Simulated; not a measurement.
# ESR parameters of K3MoF6

What g values does K3MoF6 have, along which axes, and how far do they hang on the level of theory?

Program: an electronic-structure code. Level of theory: DFT, PBE+U, plane-wave PAW, PAW set soft_2, collinear spin, scalar-relativistic. Results are calculated unless marked as measured.

**1. Starting point**

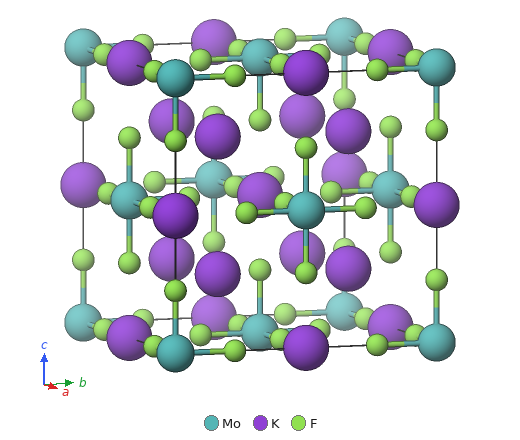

The cell as given, slightly off an axis (molybdenum teal, potassium purple, fluorine green). This picture shows the conventional cell, with its axes. Some periodic images of atoms are drawn too.

The structure is a relaxed one from the Materials Project, so its cell can be off by a few per cent.

The primitive cell that is run holds one Mo ion, whose images are parallel to it.

**2. Ground state and spin-orbit pass**

One collinear run gives the spin density, also at the nuclei; a second pass then couples the two spin channels by spin-orbit coupling for several directions of the moment, which gives orbital moments and direction energies. U = 3 eV on Mo is meant to offset the tendency of semilocal functionals to spread the spin.

Contents of input.yaml:

```yaml
crystal:
  lattice:
    - [0.0, 4.4964783124, 4.4964783124]
    - [4.4964783124, 0.0, 4.4964783124]
    - [4.4964783124, 4.4964783124, 0.0]
  atoms:
    - { symbol: Mo, position: [0.0, 0.0, 0.0], spin: 3.0 }
    - { symbol: K, position: [0.25, 0.25, 0.25] }
    - { symbol: K, position: [0.75, 0.75, 0.75] }
    - { symbol: K, position: [0.5, 0.5, 0.5] }
    - { symbol: F, position: [0.22747978, 0.77252022, 0.77252022] }
    - { symbol: F, position: [0.22747978, 0.77252022, 0.22747978] }
    - { symbol: F, position: [0.77252022, 0.22747978, 0.22747978] }
    - { symbol: F, position: [0.77252022, 0.77252022, 0.22747978] }
    - { symbol: F, position: [0.22747978, 0.22747978, 0.77252022] }
    - { symbol: F, position: [0.77252022, 0.22747978, 0.77252022] }
magnetization:
  spin_polarized: true
kpoints:
  mp_grid: { grid: [4, 4, 4] }
scf:
  lower_state_search: "off"
  occupations: { method: fermi_dirac, width: 0.01 }
hamiltonian:
  xc: pbe
  hubbard: [{ species: Mo, l: d, u_eff: 3 }]
output:
  efg:
    contact_densities: true
    quadrupole_moments_barn: { Mo: -0.022, K: 0.0603 }
  forces: true
  eigenstates:
    nscf_kmesh: { grid: [4, 4, 4] }
    top_band: c86
    magnetocrystalline_anisotropy:
      directions:
# [... lines on directions and stored grids left out ...]
```

The run is started by

```sh
$ dft run input.yaml --threads 2 --pin off --max-ram 5120MiB --backend cpu --events-out ev --progress --plain --runs-dir out
```

Numbers of over 12 decimals in the logs are rounded to 6 here.

What it wrote:

```text
[...]
Mo: output.efg is read without spin–orbit coupling, which moves field gradients at and beside such atoms by some per cent and up to a factor of two; PAW files take it under magnetization.noncollinear and magnetization.spin_orbit
Engine: dft, x86_64-unknown-linux-gnu
Pseudopotentials: kind: paw
Pseudopotential: Mo, paw, valence charge 14, recommended cutoff 420 eV (normal), Mo.paw
Pseudopotential: K, paw, valence charge 9, recommended cutoff 420 eV (normal), K.paw
Pseudopotential: F, paw, valence charge 7, recommended cutoff 420 eV (normal), F.paw
Functional definition: PBE
  parameter kappa = 0.804
  parameter beta = 0.066725
  exchange = pbe_x(kappa = kappa, mu = beta*pi^2/3)
  correlation = pbe_c(beta = beta)
Crystal: 10 atoms, lattice volume = 181.822 Å³
Basis set: ecut = 420 eV, 3527 PW (Γ), exchange–correlation on 90×90×90 points (8 copies of the dense FFT grid, shifted against one another)
Bands: 53, of which v1, the nominal top of the filled ones, is band 42 counted from 1 (41 counted from 0)
Symmetry: 48 space group operations
Space group: Fm-3m (ITA 225), of the structure as read, at distance tolerance 5.7e-5 Å
Magnetic group: BNS 225.116 (UNI 1618), of the structure as read, at distance tolerance 5.7e-5 Å
k-points: 8 of 64
Non-local potential: Mo, projectors of the file, l = 0: 3, l = 1: 2, l = 2: 2, l = 3: 1
Non-local potential: K, projectors of the file, l = 0: 3, l = 1: 2, l = 2: 2
Non-local potential: F, projectors of the file, l = 0: 2, l = 1: 2, l = 2: 1
PAW form: soft (Blöchl's): semilocal exchange-correlation on the pseudo side does not see the compensation charge
PAW one-centre angular grid: Mo, 590 points (default); XC on 64 Gauss nodes
PAW one-centre angular grid: K, 110 points (default); XC on 64 Gauss nodes
PAW one-centre angular grid: F, 110 points (default); XC on 64 Gauss nodes
Initial density: superposition of atomic densities (chi_scale 0.1, normalization cell, long waves kept (reshape's long-wave potential 0.04 eV rms))
Starting moments: Σ|m| = 3 μB on 1 of 10 sites
Initial wavefunctions: pseudopotential atomic-orbital guess
Functional: x = pbe(κ = 0.804, μ = 0.219515), c = pbe(β = 0.066725)
SCF iter   1: F=—  HF=-14434.740854 eV  |F-HF|=—  |Δ(HF+E_count)|=         —  Δρ=6.74e-2 (↑6.74e-2 ↓6.16e-2)  dr2=2.77e1  dr2_m=3.22e-1  M=2.987 μB ∫|m|=3.272 μB  β_m=0.30  ethr=3.10e-3  ⟨swp⟩=10.6  Hψ=3954  notcnv=0  defer=2
preconditioner: auto → Kerker (q_TF=auto, 2.394 Å⁻¹)  [metal: Δε(μ)=0.023 eV  Ē_g=11.767 eV  σ=0.010 eV  W_gap=0.47  n_scr=50 (ndim 8)  ℏωp=20.8 eV  f_vac=0.010  D(μ)=2.33/eV (n_scr^D=14)]
spin=Collinear: Kerker preconditioning applied to the charge; magnetization (m = ρ↑ − ρ↓) channel mixes plain (no charge-response kernel on spin).
SCF iter   2: F=—  HF=-14429.977412 eV  |F-HF|=—  |Δ(HF+E_count)|=    4.76e0  Δρ=3.14e-2 (↑3.14e-2 ↓2.63e-2)  dr2=8.75e0  dr2_m=1.77e-1  M=3.000 μB ∫|m|=3.200 μB  β_m=0.30  ethr=3.10e-3  ⟨swp⟩=3.3  Hψ=1716  notcnv=0  defer=79
Mixer restart at iter 2: flushing history
preconditioner: auto → Resta (q_TF=auto, 2.394 Å⁻¹)  ε∞=3.8  [insulator: Δε(μ)=0.382 eV  Ē_g=12.439 eV  σ=0.010 eV  W_gap=1.00  n_scr=50 (ndim 8)  ℏωp=20.8 eV  f_vac=0.021  D(μ)=0.00/eV (n_scr^D=0)  ε∞_Penn≈3.8]
spin=Collinear: Resta preconditioning applied to the charge; magnetization (m = ρ↑ − ρ↓) channel mixes plain (no charge-response kernel on spin).
spin-set hold released at iteration 2 (the charge has settled, or the pull on large starting moments outlasts its swing): the magnetisation degrees of freedom join the quasi-Newton model from the next iteration; the mixer history was flushed
SCF iter   3: F=—  HF=-14428.420878 eV  |F-HF|=—  |Δ(HF+E_count)|=    1.56e0  Δρ=1.99e-2 (↑1.99e-2 ↓1.54e-2)  dr2=3.87e0  dr2_m=9.80e-2  M=3.000 μB ∫|m|=3.166 μB  β_m=0.55  ethr=3.10e-3  ⟨swp⟩=3.7  Hψ=1702  notcnv=0  defer=79
SCF iter   4: F=—  HF=-14427.333392 eV  |F-HF|=—  |Δ(HF+E_count)|=    1.09e0  Δρ=8.17e-3 (↑7.58e-3 ↓8.17e-3)  dr2=5.33e-1  dr2_m=7.51e-3  M=3.000 μB ∫|m|=3.121 μB  β_m=0.55  ethr=3.10e-3  ⟨swp⟩=5.2  Hψ=1760  notcnv=0  defer=91
SCF iter   5: F=—  HF=-14427.192929 eV  |F-HF|=—  |Δ(HF+E_count)|=   1.40e-1  Δρ=3.15e-3 (↑3.15e-3 ↓3.15e-3)  dr2=6.37e-2  dr2_m=1.03e-3  M=3.000 μB ∫|m|=3.101 μB  β_m=0.78  ethr=6.43e-4  ⟨swp⟩=4.1  Hψ=1467  notcnv=0  defer=94
SCF iter   6: F=—  HF=-14427.197564 eV  |F-HF|=—  |Δ(HF+E_count)|=   4.63e-3  Δρ=7.29e-4 (↑7.29e-4 ↓5.78e-4)  dr2=2.66e-3  dr2_m=3.26e-5  M=3.000 μB ∫|m|=3.092 μB  β_m=0.85  ethr=7.67e-5  ⟨swp⟩=4.1  Hψ=1376  notcnv=0  defer=94
SCF iter   7: F=—  HF=-14427.198462 eV  |F-HF|=—  |Δ(HF+E_count)|=   8.98e-4  Δρ=1.83e-4 (↑1.83e-4 ↓1.58e-4)  dr2=1.66e-4  dr2_m=2.46e-6  M=3.000 μB ∫|m|=3.092 μB  β_m=0.91  ethr=3.21e-6  ⟨swp⟩=3.6  Hψ=1586  notcnv=0  defer=94
SCF iter   8: F=—  HF=-14427.198717 eV  |F-HF|=—  |Δ(HF+E_count)|=   2.54e-4  Δρ=3.69e-5 (↑3.40e-5 ↓3.69e-5)  dr2=1.00e-5  dr2_m=5.73e-8  M=3.000 μB ∫|m|=3.092 μB  β_m=0.95  ethr=2.00e-7  ⟨swp⟩=2.0  Hψ=1481  notcnv=0  defer=94
SCF iter   9: F=—  HF=-14427.198902 eV  |F-HF|=—  |Δ(HF+E_count)|=   1.85e-4  Δρ=9.27e-6 (↑8.84e-6 ↓9.27e-6)  dr2=1.01e-6  dr2_m=1.48e-9  M=3.000 μB ∫|m|=3.092 μB  β_m=0.98  ethr=1.21e-8  ⟨swp⟩=2.0  Hψ=1319  notcnv=0  defer=94
iter 10 met the thresholds in force, and the SCF goes on: an eigenvalue changes by 0.24 meV, over its tolerance of 0.07 meV (output.eigenvalues, Limitations)
SCF iter  10: F=-14427.198904 eV  HF=-14427.198904 eV  |F-HF|=3.24e-8  |Δ(HF+E_count)|=   1.76e-6  Δρ=2.36e-6 (↑1.88e-6 ↓2.36e-6)  dr2=4.90e-8  dr2_m=3.35e-10  M=3.000 μB ∫|m|=3.092 μB  β_m=0.99  ethr=1.20e-10  ⟨swp⟩=15.3  Hψ=6569  notcnv=0
SCF iter  11: F=-14427.198904 eV  HF=-14427.198904 eV  |F-HF|=6.18e-10  |Δ(HF+E_count)|=   4.67e-8  Δρ=4.97e-7 (↑4.97e-7 ↓3.83e-7)  dr2=2.15e-9  dr2_m=1.61e-11  M=3.000 μB ∫|m|=3.092 μB  ethr=5.90e-11  ⟨swp⟩=5.9  Hψ=4691  notcnv=0
SCF 1 converged in 11 iterations: F = -14427.198904 eV  dr2 = 2.15e-9
  greatest PAW one-centre occupation: 0.999 electrons in one spin orbital (limit 2), on the Mo atom at site 0 (counted from 0), in its partial waves of l = 0
NSCF: frozen V_eff on 8 k-points
Magnetocrystalline anisotropy: 0 of 8 k-points coupled
Magnetocrystalline anisotropy: 8 of 8 k-points coupled
WARN: output.eigenstates.magnetocrystalline_anisotropy: its error can be most of it. The directions' energies differ by 1.27e-7 eV, and taking the induced magnetisation to first order in the spin–orbit coupling leaves an estimated error of 3.37e-6 eV. Compare self-consistent runs with magnetization.spin_orbit
SCF converged after 11 iterations
an eigenvalue changed by more than its tolerance at an iteration that met the thresholds in force, so the SCF went on 1 time: the last check found none over its tolerance
Magnetization: 3.0000 μB (43.0000 up, 40.0000 down)
Absolute magnetization: 3.1005 μB (∫|ρ↑−ρ↓|, with the PAW one-centre terms)
Spin contamination: 0.0069 ħ² per cell (⟨S²⟩ above its minimum at these occupations)
Per-site moments (μB) at R_I (Å): [(1.688812, 0.843858), (0.000984345, 1.314198), (0.000984345, 1.314198), (-0.00053165, 1.010940), (0.032207, 0.843858), (0.032207, 0.843858), (0.032207, 0.843858), (0.032207, 0.843858), (0.032207, 0.843858), (0.032207, 0.843858)]
Free energy (F): -14427.198904 eV
Harris-Foulkes:  -14427.198904 eV  (|F-HF|=6.18e-10)
Internal energy: -14427.198904 eV  (E = F + TS)
E sigma→0 (E₀):  -14427.198904 eV
Fermi energy:    6.132987 eV
[...]
--- Forces (eV/Å), atoms counted from 1 ---
  atom   1  Mo    -0.00000000     0.00000000     0.00000000
  atom   2  K      0.00000000    -0.00000000    -0.00000000
  atom   3  K      0.00000000    -0.00000000     0.00000000
  atom   4  K      0.00000000     0.00000000    -0.00000000
  atom   5  F     -0.22001276    -0.00000000     0.00000000
  atom   6  F     -0.00000000     0.22001276     0.00000000
  atom   7  F      0.22001276     0.00000000    -0.00000000
  atom   8  F      0.00000000     0.00000000    -0.22001276
  atom   9  F      0.00000000     0.00000000     0.22001276
  atom  10  F      0.00000000    -0.22001276     0.00000000
  max |Σ_I F_I| component: 1.11e-16 eV/Å
--- PAW observables at the nuclei: V_zz in 10²¹ V/m², potentials from the cell's mean, atoms counted from 1 ---
  atom   1  Mo V_zz =    -0.000000   η = 0.0000   by run symmetry: forbidden   C_q = +0.0000 MHz
            electrostatic potential = -6345.392660 V   contact ρ = 595236.554546 e/Å³   contact ρ_s (e/Å³): all electrons -6.815322, valence -3.341051
[...]
atom   4  K  V_zz =    -0.000000   η = 0.0000   by run symmetry: forbidden   C_q = -0.0000 MHz
            electrostatic potential = -2065.644576 V   contact ρ = 34767.073961 e/Å³   contact ρ_s (e/Å³): all electrons -0.062359, valence -0.062362
[...]
atom   7  F  V_zz =    +5.860953   η = 0.0000   by run symmetry: allowed
            electrostatic potential = -736.102791 V   contact ρ = 3126.997357 e/Å³   contact ρ_s (e/Å³): all electrons +0.011201, valence +0.066170
  atom   8  F  V_zz =    +5.860953   η = 0.0000   by run symmetry: allowed
            electrostatic potential = -736.102791 V   contact ρ = 3126.997357 e/Å³   contact ρ_s (e/Å³): all electrons +0.011201, valence +0.066170
  atom   9  F  V_zz =    +5.860953   η = 0.0000   by run symmetry: allowed
            electrostatic potential = -736.102791 V   contact ρ = 3126.997357 e/Å³   contact ρ_s (e/Å³): all electrons +0.011201, valence +0.066170
  atom  10  F  V_zz =    +5.860953   η = 0.0000   by run symmetry: allowed
            electrostatic potential = -736.102791 V   contact ρ = 3126.997357 e/Å³   contact ρ_s (e/Å³): all electrons +0.011201, valence +0.066170
--- Band table (eV; the first three rows and the last of 16) ---
[...]
Occupation matrices written to <dir>
```

Wall time 91 s (2 threads of Intel Xeon Platinum 8259CL at 2.50GHz (Skylake/Cascade Lake), shared host); peak memory 0.78 GiB.

The cell carries 3.00 μB, S = 3/2 on each ion. Mo (atom 1) has 6 F at 2.05 Å round it and 1.69 μB in its sphere.

From the anisotropy table, summed over the spheres:

```
direction  energy (meV)  orbital moment (μB)  on atom 1 (μB)
  [1 0 0]        0.0000              -0.0672         -0.0776
  [0 1 0]        0.0000              -0.0672         -0.0776
  [0 0 1]        0.0000              -0.0672         -0.0776
  [1 1 0]        0.0001              -0.0673         -0.0777
  [1 0 1]        0.0001              -0.0673         -0.0777
  [0 1 1]        0.0001              -0.0673         -0.0777
  [1 1 1]        0.0001              -0.0673         -0.0778
```

With g(n) = 2.0023 + L(n)/S, L and S summed over the cell's ions (S = 3/2), fitted to a symmetric tensor and averaged over the point group, the principal values are:

g = 1.9575, isotropic.

The direction energies per ion, fitted to a tensor and divided by S(S − 1/2), give D = 0.

The pass rescales the exchange-correlation response across the spin axis so that a rigid rotation costs nothing. Here the factor is 1.37, far enough from one to make the direction energies doubtful; g depends on them less.

Contact couplings, A_iso = (4μ₀/3h) μB g_N μN ρ_s(0)/2S, with the ion's S:

```
atom  nucleus  atoms with this value  A_iso (MHz)
   1     ⁹⁵Mo                      1         98.4
   5      ¹⁹F                      6          2.3
   4      ³⁹K                      1         -0.6
   2      ³⁹K                      2         -0.1
```

The ion's own value rests on core polarisation and comes out too small in this program at this level.

**3. Cost against result**

No level is known beforehand to be right for these quantities, so the functional, U, numerical settings and the datasets are varied. All functionals run on PAW datasets made for PBE.

Times are on 2 threads of Intel Xeon Platinum 8259CL at 2.50GHz (Skylake/Cascade Lake), shared host.

```
                        run   mesh     time  moment (μB)      g₁      g₂      g₃  D (MHz)  A_iso ⁹⁵Mo (MHz)  A_iso ¹⁹F (MHz)
              PBE+U Mo 3 eV  4×4×4     91 s         3.00  1.9575  1.9575  1.9575        0              98.4              2.3
                        PBE  4×4×4     81 s         3.00  1.9599  1.9599  1.9599        0              98.0              6.3
                        LDA  4×4×4     29 s         3.00  1.9558  1.9558  1.9558        0              73.8             -9.1
PBE+U Mo 3 eV, coarser mesh  3×3×3     72 s         3.00  1.9575  1.9575  1.9575        0              98.4              2.3
           PBEsol+U Mo 3 eV  4×4×4     81 s         3.00  1.9566  1.9566  1.9566        0              86.1             -4.2
PBE+U Mo 3 eV, JTH datasets  4×4×4  2.3 min         3.00  1.9564  1.9564  1.9564        0             100.7              3.7
```

**4. Outcome**

| Item | Value |
| --- | --- |
| spin | S = 3/2 on Mo (as for Mo³⁺ d³), 6 F at 2.05 Å |
| g | 1.9575 (isotropic) |
| D | 0 |
| A_iso on Mo, atom 1 | 98.4 MHz (⁹⁵Mo) |
| A_iso on F, atom 5 | 2.3 MHz (¹⁹F), unsettled: -9.1 to 6.3 over the runs |
| A_iso on K, atom 4 | -0.6 MHz (³⁹K) |
| A_iso on K, atom 2 | -0.1 MHz (³⁹K), unsettled: -0.1 to -0.1 over the runs |

What this shows: As a paramagnet of local spins, K3MoF6 has S = 3/2 on each ion and g = 1.9575 (isotropic), with D = 0 by symmetry (PBE+U Mo 3 eV); the run puts the contact coupling on Mo at 98 MHz. The shift is negative: in a shell less than half full the orbital moment opposes the spin. The mean g shift is -0.042 at U = 0 eV and -0.045 at U = 3 eV. The run with coarser mesh moves g by less than 0.0001. Over the levels the principal g values move by up to 0.0040. Other datasets (JTH, at their own cutoff of 1800 eV) move it by 0.0011. Orbital moments are counted in the atomic spheres alone. The contact coupling of a d ion comes from core polarisation, which the runs underestimate, at times by more than half, by the functional and perhaps by the program's treatment of the core; the orbital part of the hyperfine coupling isn't included. The parallel pattern is a device, not a claim about the crystal's order. In it the couplings also hold the fields sent by neighbouring ions, which cancel in part in other patterns, so they aren't those of a dilute ion.

[Logs are printed without paths, hosts, clocks, repeated set-up lines and the standing remarks that a program may print on its own settings, such as how far it seeks lower states.]

[Hosts, paths, dates, database ids (printed as entryN), source tags and the programs' standing remarks are cut or masked in the printed files.]

[A later check with an all-electron program, on Mn²⁺ in one crystal, gave about the same coupling, so for Mn the shortfall against experiment is probably not the program's treatment of the core; other ions were not checked so.]
